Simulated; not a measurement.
HfH₂: single-point calculation

- system: HfH₂ (I4mm, 3 atoms in the cell)
- method: DFT PBEsol, scalar-relativistic, plane waves, PAW, no spin polarisation

The structure derives from an entry of the Crystallography Open Database. It belongs to a series of runs on one base structure; here: atom 1 (Hf) moved by (+0.000, -0.600) A along [1 1 0] and z. Figures and captions count atoms from 1; the log counts them from 0 in places.

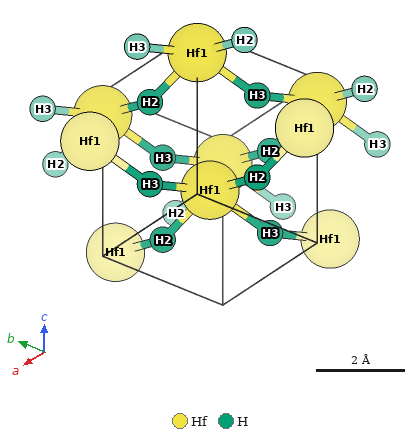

*The input geometry (ball-and-stick view of the cell 2 times as large as that of the calculation, set on its symmetry axes, seen at an oblique angle; neighbours outside the cell are drawn fainter; atoms are numbered from 1 in the order of the input). An atom can appear more than once, as a periodic image.*

Near neighbours in the periodic cell (some may lie outside the picture): Hf has 4 H at 1.81 Å; H has 2 Hf at 1.81 Å.

Input
```yaml
crystal:
  lattice:
    - [-1.739, 1.739, 2.1805]
    - [1.739, -1.739, 2.1805]
    - [1.739, 1.739, -2.1805]
  atoms:
    - { symbol: Hf, position: [-0.1375831231, -0.1375831231, 0.0] }
    - { symbol: H, position: [0.75, 0.25, 0.5] }
    - { symbol: H, position: [0.25, 0.75, 0.5] }
basis:
  ecutwfc: 420
kpoints:
  mp_grid: { grid: [20, 20, 20] }
hamiltonian:
  xc: pbesol
scf:
  occupations: { method: gaussian, width: 0.15 }
output:
  forces: true
  stress: true
  eigenvalues: true
  write_density: true
  write_potential: true
  elf: true
  volumetric_format: npy
```

Run on 1 thread of Arm Neoverse V1, 24 GiB of memory available, shared host.

Run as:
```bash
dft run input.yaml --threads 1 --pin off --max-ram 2560MiB --backend cpu --events-out ev --progress --plain --runs-dir out
```

Output
```
Engine: dft, aarch64-unknown-linux-gnu
Pseudopotentials: kind: paw
Pseudopotential: Hf, paw, valence charge 26, recommended cutoff 420 eV (normal), Hf.paw
Pseudopotential: H, paw, valence charge 1, recommended cutoff 420 eV (normal), H.paw
Functional definition: PBEsol
  exchange = pbesol_x
  correlation = pbesol_c
Crystal: 3 atoms, lattice volume = 26.376 Å³
Basis set: ecut = 420 eV, 519 PW (Γ), exchange–correlation on 48×48×48 points (8 copies of the dense FFT grid, shifted against one another)
Bands: 18, of which v1, the nominal top of the filled ones, is band 14 counted from 1 (13 counted from 0)
Symmetry: 8 space group operations
Space group: I4mm (ITA 107), of the structure as read, at distance tolerance 3.0e-5 Å
k-points: 641 of 8000 (time reversal used)
Non-local potential: Hf, projectors of the file, l = 0: 3, l = 1: 2, l = 2: 2, l = 3: 3
Non-local potential: H, projectors of the file, l = 0: 2, l = 1: 1
PAW form: soft (Blöchl's): semilocal exchange-correlation on the pseudo side does not see the compensation charge
PAW frozen core: Hf, regenerated for the run's functional, and the local potential with it (the file was generated under x = pbe(κ = 0.804, μ = 0.2195149727645171), c = pbe(β = 0.06672455060314922))
PAW one-centre angular grid: Hf, 590 points (default); XC on 64 Gauss nodes
PAW one-centre angular grid: H, 110 points (default); XC on 64 Gauss nodes
Initial density: superposition of atomic densities (neutral atoms: chi_scale 0, normalization atom), corrected by the library's trained network
Initial wavefunctions: pseudopotential atomic-orbital guess
Functional: x = pbesol(κ = 0.804, μ = 0.12345679012345678), c = pbesol(β = 0.046)
SCF iter   1: F=—  HF=-15629.574583 eV  |F-HF|=—  |Δ(HF+E_count)|=         —  Δρ=8.13e-3  dr2=7.60e-3  ethr=1.77e-3  ⟨swp⟩=4.5  Hψ=47276  notcnv=0
preconditioner: auto → Kerker (q_TF=auto, 2.756 Å⁻¹)  [metal: Δε(μ)=0.012 eV  Ē_g=18.287 eV  σ=0.150 eV  W_gap=0.05  n_scr=12 (ndim 8)  ℏωp=36.9 eV  f_vac=0.000  D(μ)=1.13/eV (n_scr^D=12)]
SCF iter   2: F=—  HF=-15629.573880 eV  |F-HF|=—  |Δ(HF+E_count)|=   7.03e-4  Δρ=4.66e-3  dr2=2.66e-3  ethr=2.72e-5  ⟨swp⟩=1.4  Hψ=16939  notcnv=0
SCF iter   3: F=—  HF=-15629.573518 eV  |F-HF|=—  |Δ(HF+E_count)|=   3.62e-4  Δρ=4.95e-4  dr2=5.29e-5  ethr=9.51e-6  ⟨swp⟩=2.0  Hψ=13266  notcnv=0
SCF iter   4: F=—  HF=-15629.573491 eV  |F-HF|=—  |Δ(HF+E_count)|=   2.77e-5  Δρ=2.93e-4  dr2=1.93e-5  ethr=1.89e-7  ⟨swp⟩=2.0  Hψ=20255  notcnv=0
SCF iter   5: F=—  HF=-15629.573486 eV  |F-HF|=—  |Δ(HF+E_count)|=   4.25e-6  Δρ=1.10e-4  dr2=3.63e-6  ethr=6.90e-8  ⟨swp⟩=2.1  Hψ=16931  notcnv=0
SCF iter   6: F=—  HF=-15629.573486 eV  |F-HF|=—  |Δ(HF+E_count)|=   3.76e-7  Δρ=3.22e-5  dr2=3.40e-7  ethr=1.30e-8  ⟨swp⟩=2.3  Hψ=18057  notcnv=0
SCF iter   7: F=-15629.573486 eV  HF=-15629.573486 eV  |F-HF|=3.33e-9  |Δ(HF+E_count)|=   1.38e-7  Δρ=5.19e-6  dr2=7.40e-9  ethr=3.57e-10  ⟨swp⟩=8.9  Hψ=81589  notcnv=0
SCF 1 converged in 7 iterations: F = -15629.573486 eV  dr2 = 7.40e-9
  greatest PAW one-centre occupation: 0.998 electrons in one spin orbital (limit 2), on the Hf atom at site 0 (counted from 0), in its partial waves of l = 3
```

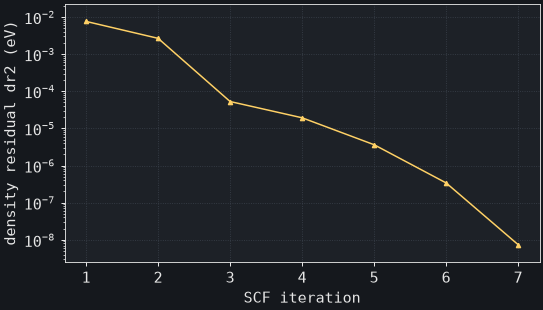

*Convergence of the self-consistent field: density residual dr2 against the SCF iteration.*

The residual falls at every step.

```
SCF converged after 7 iterations
Free energy (F): -15629.573486 eV
Harris-Foulkes:  -15629.573486 eV  (|F-HF|=3.33e-9)
Internal energy: -15629.560735 eV  (E = F + TS)
E sigma→0 (E₀):  -15629.567110 eV
Entropy (-TS):   -0.012751 eV (-4.250 meV/atom)
Fermi energy:    17.961276 eV
--- Per-component energies (eV) ---
  E_band       = -6.988838
  E_kinetic    = 456.281419
  E_local      = -5384.046912  (includes V_loc(G=0)·N_el)
  E_nonlocal   = -1235.532709
  E_hartree    = 2514.691624
  E_xc         = -317.110045
  E_vxc        = -291.450672  (∫ρ·V_xc dr)
  E_paw        = -6808.347063  (= ΣΔE_a)
  E_vpaw       = 1418.381105  (= ΣTr[D̂ρ^β])
  E_aug_tail   = -0.002499  (compensation charges beyond the density's cutoff)
  E_ewald      = -4856.745643
  E_core_change = 1.251092  (= ΣΔE_core)
  E_smearing   = -0.012751  (= −TS)
  E_closure    = 0.000000  (closes the sum)
  Σ components = -15629.573486   (vs F -15629.573486, Δ=0.00e0)
--- Forces (eV/Å), atoms counted from 1 ---
  atom   1  Hf    -0.00000000    -0.00000000     3.88694420
  atom   2  H      0.00000000    -0.00000000    -1.94346984
  atom   3  H      0.00000000     0.00000000    -1.94346984
  max |Σ_I F_I| component: 4.52e-6 eV/Å
--- Stress (GPa, compression-positive) ---
       15.917340       0.000000      -0.000000
        0.000000      15.917340      -0.000000
       -0.000000       0.000000      -4.437819
  P = ⅓ Tr σ = 9.1323 GPa (91.323 kbar)
--- Band table (eV; the first three rows and the last of 641) ---
  k-point 0: bands = ["-44.2927", "-12.8147", "-12.8147", "-12.7776", "5.6811", "5.7271", "5.7562", "5.7562", "5.7990", "5.7990", "5.8153", "6.9646", "13.8059", "17.9553", "17.9553", "19.9222", "20.3863", "23.2192"]
  k-point 1: bands = ["-44.2917", "-12.8309", "-12.8189", "-12.7823", "5.6828", "5.7286", "5.7564", "5.7565", "5.7970", "5.7981", "5.8142", "7.0547", "13.8101", "17.8613", "18.0251", "19.8140", "20.3469", "23.4401"]
  k-point 2: bands = ["-44.2887", "-12.8769", "-12.8309", "-12.7964", "5.6877", "5.7323", "5.7566", "5.7573", "5.7917", "5.7959", "5.8111", "7.3215", "13.8128", "17.6489", "18.2336", "19.3652", "20.4099", "24.0340"]
  k-point 640: bands = ["-44.2399", "-13.2734", "-13.0706", "-13.0706", "5.7319", "5.7509", "5.7532", "5.7532", "5.7680", "5.8057", "5.8057", "9.9653", "11.4162", "17.5253", "22.5541", "22.9024", "22.9024", "23.8558"]
```

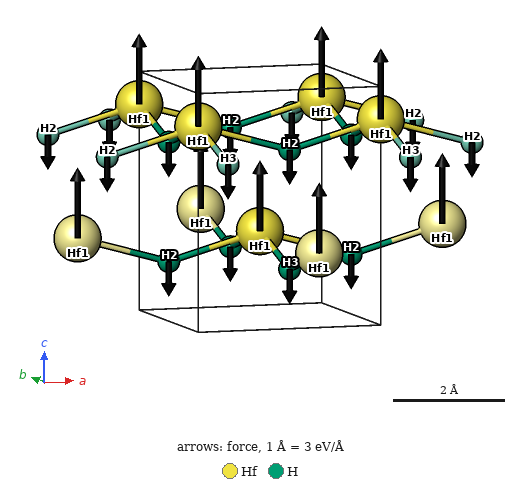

*Forces on the atoms as black arrows (ball-and-stick view of the cell 2 times as large as that of the calculation, set on its symmetry axes, seen slightly off an axis; neighbours outside the cell are drawn fainter; atoms are numbered from 1 in the order of the input).*

The largest act on Hf1 (3.89 eV/Å); H2, H3 (1.94 eV/Å). The geometry is not a stationary point of this energy.

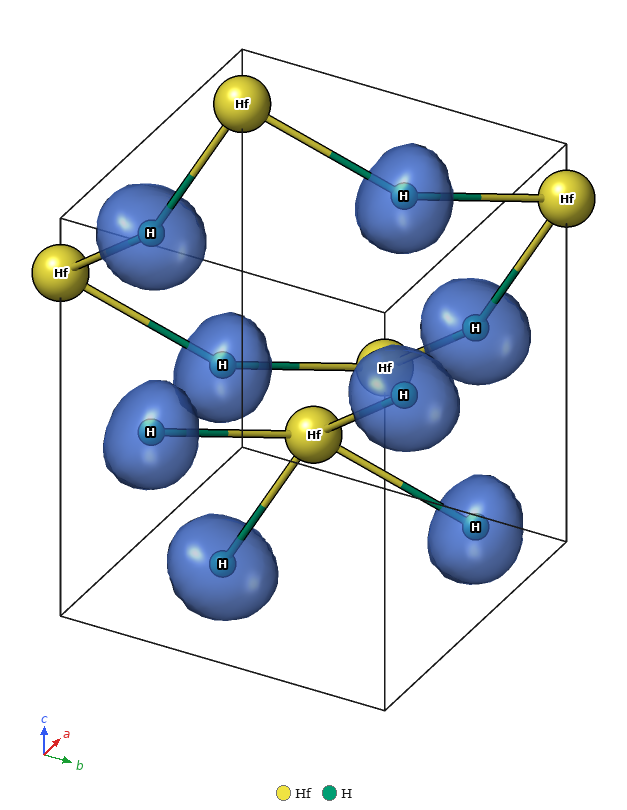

*Isosurface of the ELF at 0.9 (blue), seen at an oblique angle. Core shells and regions of very low density are left out. Sticks mark near contacts. The outline is the cell set on symmetry axes.*

Profiles from the grid: Hf–H (1.81 Å): the ELF climbs to about 1 towards the hydrogen, as it does in any bond to H. Core electrons are frozen (PAW), so the fields are smoothed inside the atomic spheres.

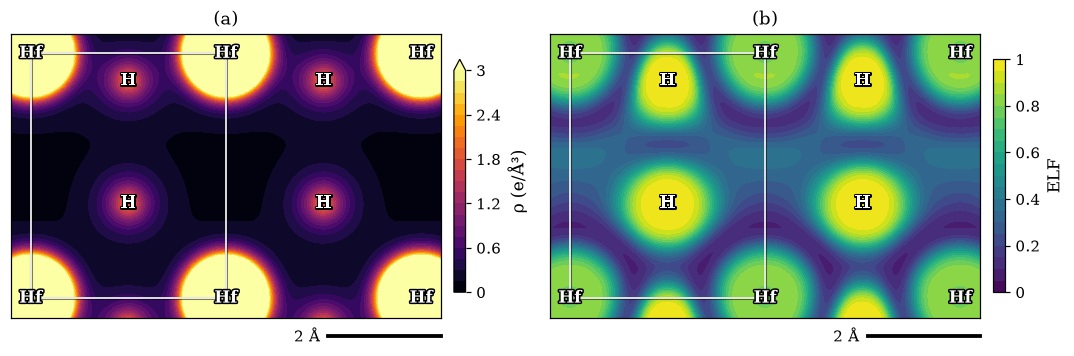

*(a) valence charge density (pseudo); (b) ELF on the (100) plane of the conventional cell.*

The section cuts through Hf and H sites. Hf–H (1.81 Å): the density is about 1.3 e/Å³ at the midpoint, with its minimum of 0.57 e/Å³ about 1.2 Å from Hf; the ELF climbs to about 1 towards the hydrogen. Away from the nuclei the density in this plane falls to 0.1 e/Å³ at its lowest. The strong features right at Hf lie inside the PAW spheres (semicore, d or f shells) and say nothing about bonding.

Results in brief

```tsv
quantity	value
outcome	converged
space group (tolerance 0.01 Å)	I4mm (107)
electrons treated	28
free energy	−15629.5735 eV
Fermi energy	17.961 eV
gap on the k-point mesh	none (metallic)
pressure	9.13 GPa
largest force (length of the vector)	3.887 eV/Å
wall time	39 s
peak memory	0.57 GiB
```

Notes

Spin–orbit coupling is left out, which matters for Hf.
